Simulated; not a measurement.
# Charge state −1 of I_O in SnO2 (P4_2/mnm), part 2 of 2

Wanted: the geometry of I_O at charge −1 in SnO2 (P4_2/mnm), and the states that it brings. We take a cell of 72 host atoms with 1 O taken out and 1 I put in.

Plane-wave PAW DFT, r2SCAN; relaxation and single points of a defect supercell at fixed charge in a uniform background.

So far: The starting structure; Relaxation, r2SCAN.

## Step 3: Single point on the relaxed structure

Level of this step: plane-wave PAW DFT, r2SCAN; single point of a charged defect supercell on the structure relaxed with r2SCAN; PAW set soft_1.

Defect states can disperse in a cell of this size, so the energy is taken again at a 2×2×2 shifted mesh, on the relaxed structure. This run also reports how far each state near the gap is spread.

The sampling is now a 2×2×2 shifted mesh.

Input file qm1.point/input.yaml:

```yaml
crystal:
  checkpoint: "../qm1.relax.run"
  host: checkpoint
total_charge: -1
basis:
  ecutwfc: 500
  xc_grid: 2
hamiltonian:
  xc: r2scan
  pseudopotentials: { kind: paw, paw: { folder: soft_1 } }
kpoints:
  mp_grid: { grid: [2, 2, 2], shift: [0.5, 0.5, 0.5] }
scf:
  occupations: { method: fermi_dirac, width: 0.01 }
  max_iter: 80
output:
  forces: true
  eigenvalues: true
  charged_corrections:
    epsilon: [4.6, 4.6, 4.91]
    static_epsilon: [13.48, 13.48, 10.42]
    defect_position: [0.402971, 0.597029, 0.5]
  eigenstates: { localisation: true }
  populations: true
  band_densities: [{ bands: [v1, v1] }, { bands: [c1, c1] }]
  write_density: true
  write_potential: true
  volumetric_format: npy
checkpoint:
  read: "../qm1.relax.run"
  write: "../qm1.point.run"
  compress: false
  write_wavefunctions: false
  write_every: 100000
```

Started as:

```bash
$ dft run input.yaml --threads 4 --pin off --max-ram 15073MiB --backend cpu --events-out ev --progress --plain --runs-dir out
```

Numbers of over 12 decimals in the logs are rounded to 6 here.

The log of the run:

```text
[...]
crystal.checkpoint: the structure is that of <dir>, a `relax` run, at its step 12: its result, under r2scan at a charge of -1 e; 72 atoms read, 0 with a starting moment; crystal.structure_sha256 for this input is
[...]
Crystal: 72 atoms, lattice volume = 869.415 Å³
Basis set: ecut = 500 eV, 22119 PW (Γ), exchange–correlation on 144×144×144 points (8 copies of the dense FFT grid, shifted against one another)
Bands: 390, of which v1, the nominal top of the filled ones, is band 318 counted from 1 (317 counted from 0)
Symmetry: 1 space group operations
[...]
k-points: 4 of 8 (time reversal used)
[...]
Stability of the state it starts from, as read at its close in the unpolarized treatment: not read negative (Ritz values of 1 − χ₀K, real part plus size of imaginary part, from 0.99 to 1.5, by its mixing steps under no symmetry)
[...]
SCF iter   7: F=-179171.145421 eV  HF=-179171.145421 eV  |F-HF|=1.16e-10  |Δ(HF+E_count)|=   8.00e-9  Δρ=8.93e-7  dr2=6.46e-9  dr2_τ=4.54e-10  ethr=1.57e-11  ⟨swp⟩=16.0  Hψ=11067  notcnv=0
SCF 1 converged in 7 iterations: F = -179171.145421 eV  dr2 = 6.46e-9
[...]
SCF converged after 7 iterations
Free energy (F): -179171.145421 eV
[...]
Internal energy: -179171.145421 eV  (E = F + TS)
E sigma→0 (E₀):  -179171.145421 eV
Fermi energy:    12.979053 eV
[...]
--- Forces (eV/Å), atoms counted from 1 ---
  atom   1  Sn     0.00603563    -0.00151980    -0.00278430
  atom   2  Sn    -0.00071357    -0.00035559     0.00175284
  [... 9 atoms left out ...]
  atom  12  O     -0.00549954     0.00533244    -0.02709175
  [... 12 atoms left out ...]
  atom  25  Sn     0.00265095    -0.00225513    -0.00073193
  [... 2 atoms left out ...]
  atom  28  I     -0.02118516    -0.01961426    -0.00889821
  [... 1 atom left out ...]
  atom  30  O     -0.01519963    -0.02413069    -0.03426927
  [... 5 atoms left out ...]
  atom  36  O     -0.01489237    -0.00997158    -0.05482574
  [... 8 atoms left out ...]
  atom  45  O      0.01024008     0.00431317    -0.00605628
  [... 16 atoms left out ...]
  atom  62  Sn    -0.01012890    -0.01253615    -0.00057800
  [... 2 atoms left out ...]
  atom  65  O      0.00110265     0.00604945     0.04411262
  [... 2 atoms left out ...]
  atom  68  Sn     0.01097327     0.00320138     0.01440853
  [... 2 atoms left out ...]
  atom  71  O      0.02067348     0.00814644     0.02548259
  [... 1 atom left out ...]
  max |Σ_I F_I| component: 6.02e-4 eV/Å
[...]
F Makov-Payne    = n/a  (the rows are of the electrons' constant alone; dft place-levels tells what screens the charge)
[...]
--- Band table (eV) ---
[...]
[... further k-points left out ...]
--- Löwdin populations: 72 sites ---
  site symbol       q [e]
     0     Sn     12.1920
     1     Sn     12.1669
  [... 9 atoms left out ...]
    11      O      6.8843
  [... 12 atoms left out ...]
    24     Sn     12.3854
  [... 2 atoms left out ...]
    27      I     16.5566
  [... 1 atom left out ...]
    29      O      6.8667
  [... 5 atoms left out ...]
    35      O      6.8664
  [... 8 atoms left out ...]
    44      O      6.8653
  [... 16 atoms left out ...]
    61     Sn     12.3742
  [... 2 atoms left out ...]
    64      O      6.8743
  [... 2 atoms left out ...]
    67     Sn     12.3733
  [... 2 atoms left out ...]
    70      O      6.8743
  [... 1 atom left out ...]
  spilling = 0.005146 (of n_electrons = 636.000000)
--- Band densities, each state counted as filled ---
  window                                       electrons  max residual (eV)  cut levels
  bands: [v1, v1]                               2.000000             3.5e-9           0
  bands: [c1, c1]                               2.000000             8.5e-5           0
```

It took 3.4 min on 4 threads of Arm Neoverse V1, shared host; peak memory 7.3 GiB.

The column dr2 measures how far the density is from self-consistency, as an energy; F and HF (Harris–Foulkes) agree once it is small.

Under r2SCAN at a 2×2×2 shifted mesh the largest force component on this structure is 0.05 eV/Å.

From eigenstates.tsv, first k-point; energies on the run's zero. The participation number counts the atoms that a state is spread over, of 72; bands count from 0.

| spin | band | energy (eV) | occupation | participation | largest share on | share |
| --- | --- | --- | --- | --- | --- | --- |
| both | 312 | 8.925 | 2.00 | 27.9 | O41 | 0.08 |
| both | 313 | 9.148 | 2.00 | 41.7 | O9 | 0.04 |
| both | 314 | 9.429 | 2.00 | 11.7 | I28 | 0.19 |
| both | 315 | 9.473 | 2.00 | 9.8 | I28 | 0.22 |
| both | 316 | 9.618 | 2.00 | 7.6 | I28 | 0.29 |
| both | 317 | 12.259 | 2.00 | 67.3 | Sn25 | 0.03 |
| both | 318 | 13.716 | 0.00 | 54.4 | Sn68 | 0.05 |
| both | 319 | 13.823 | 0.00 | 59.5 | Sn25 | 0.05 |
| both | 320 | 13.946 | 0.00 | 57.0 | Sn62 | 0.05 |
| both | 321 | 14.400 | 0.00 | 34.0 | Sn25 | 0.08 |
| both | 322 | 14.424 | 0.00 | 28.3 | Sn68 | 0.11 |

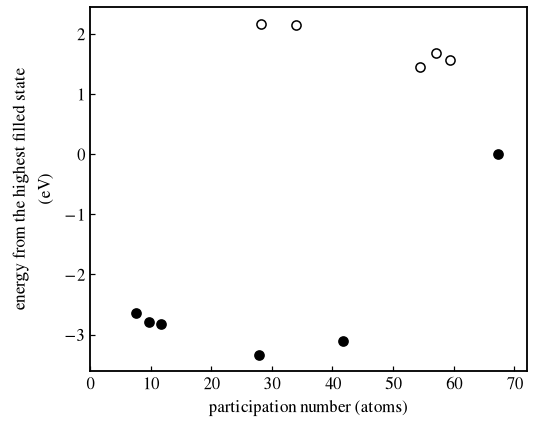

States next to the filling edge at the first k-point: energy against spread. Filled marks are occupied, open marks empty.

Under r2SCAN at the first k-point of a 2×2×2 shifted mesh, the highest filled state is spread over 67 of 72 atoms, and the lowest empty one, 1.46 eV above it, is spread over 54 of 72 atoms.

Valence electrons by atom (Löwdin), nearest atoms first, with the excess over far atoms of the same element, which can also hold differences between inequivalent host sites (the log counts sites from 0):

| atom | distance from the centre (Å) | electrons | excess |
| --- | --- | --- | --- |
| I28 | 0.59 | 16.557 | - |
| Sn68 | 2.41 | 12.373 | 0.197 |
| Sn62 | 2.41 | 12.374 | 0.198 |
| Sn25 | 2.57 | 12.385 | 0.209 |
| O45 | 2.70 | 6.865 | -0.008 |
| O71 | 2.94 | 6.874 | 0.001 |
| O65 | 2.94 | 6.874 | 0.001 |
| O30 | 3.03 | 6.867 | -0.006 |

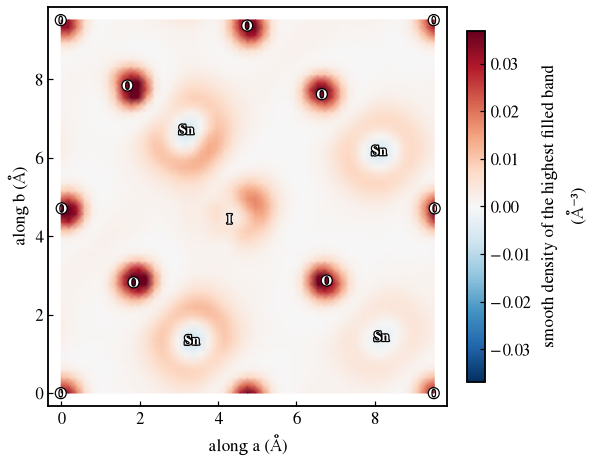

Smooth density of the highest filled band in the ab plane at fractional z = 0.500, through the centre, with atoms of Sn and O and I within 0.45 Å of it.

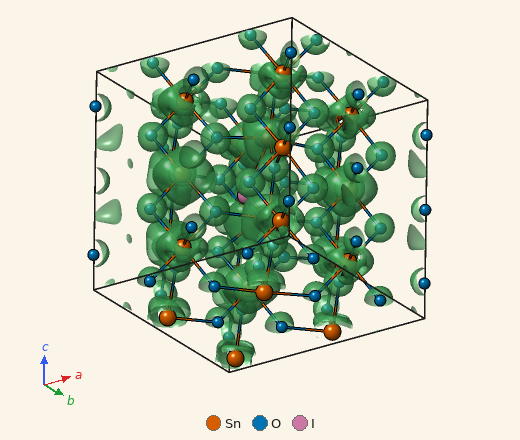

Surfaces of smooth density of the highest filled band = ±0.0049 Å⁻³, which hold about 50 % of the integral of its size. The two colours are the two signs. Bonds to atoms that aren't drawn are left out.

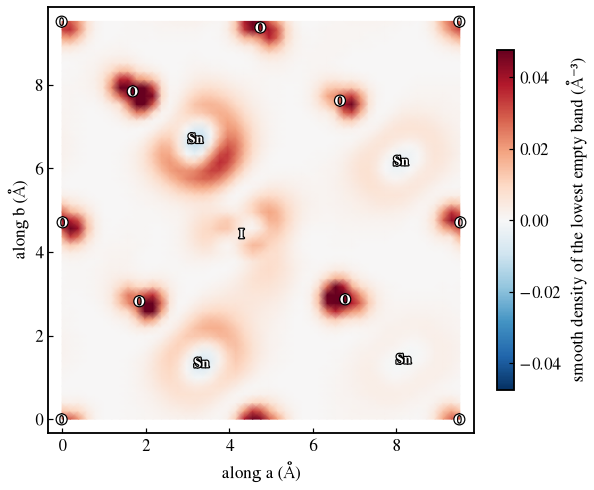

Smooth density of the lowest empty band in the ab plane at fractional z = 0.500, through the centre, with atoms of Sn and O and I within 0.45 Å of it.

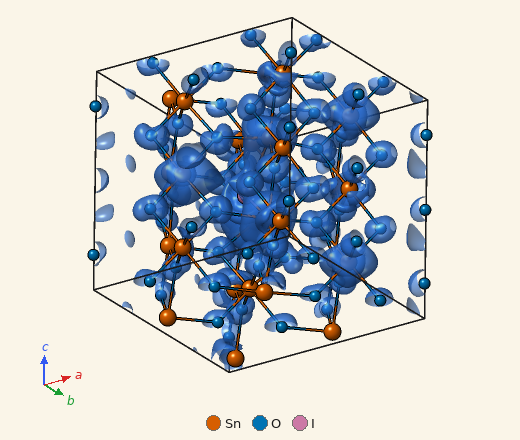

Surfaces of smooth density of the lowest empty band = ±0.0057 Å⁻³, which hold about 50 % of the integral of its size. The two colours are the two signs. Bonds to atoms that aren't drawn are left out.

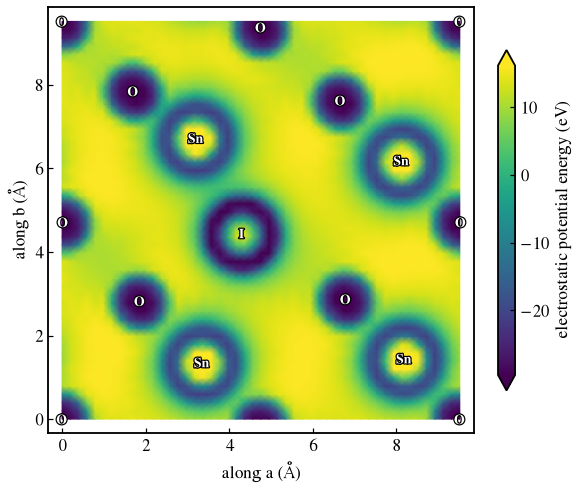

Electrostatic potential energy in the ab plane at fractional z = 0.500, through the centre, with atoms of Sn and O and I within 0.45 Å of it. With pseudopotentials it is smooth inside the atoms' cores, unlike the true potential.

## Step 4: Results

| Quantity | Value |
| --- | --- |
| charge | −1 |
| total moment | none, the run has no spin polarisation |
| energy gained in the first finished relaxation of this state as set up | 14.52 eV, from the randomly displaced start |
| largest displacement from the ideal sites | 0.60 Å |
| neighbours of I28 | Sn 2.53, Sn 2.61, Sn 2.61, O 2.77, O 2.77, O 2.83, O 2.83 Å |
| move of I28 off its site | 0.60 Å |
| highest filled state at the first k-point | spread over 67 of 72 atoms |
| lowest empty state at the first k-point | 1.46 eV above it, spread over 54 of 72 atoms |

What this shows: At charge −1 the cell relaxes by 14.52 eV from its start (a figure that depends in part on that start) in its first finished relaxation; after the last one (r2SCAN) atoms stand up to 0.60 Å from the ideal sites; at the first k-point the highest filled state is spread over 67 of 72 atoms and the lowest empty one lies 1.46 eV above it. The energy fell by 14.517 eV from the randomly displaced start; against the sites as typed, I28 ends farthest off, by 0.60 Å, once the mean shift is taken out. Limits: r2SCAN makes the gap too small and tends to spread out bound carriers; spin–orbit coupling, which can matter with heavy atoms, is left out.

[Logs are printed without paths, hosts, clocks, repeated set-up lines and the standing remarks that a program may print on its own settings, such as how far it seeks lower states.]

[Hosts, paths, dates, database ids (printed as entryN), source tags and the programs' standing remarks are cut or masked in the printed files.]

[A defect's name tells the site on which it was built; relaxed atoms can leave that site.]

[For some hosts the program warned that the k-mesh of the response run may be too coarse for force constants and the static dielectric constant; such warnings are not shown here.]
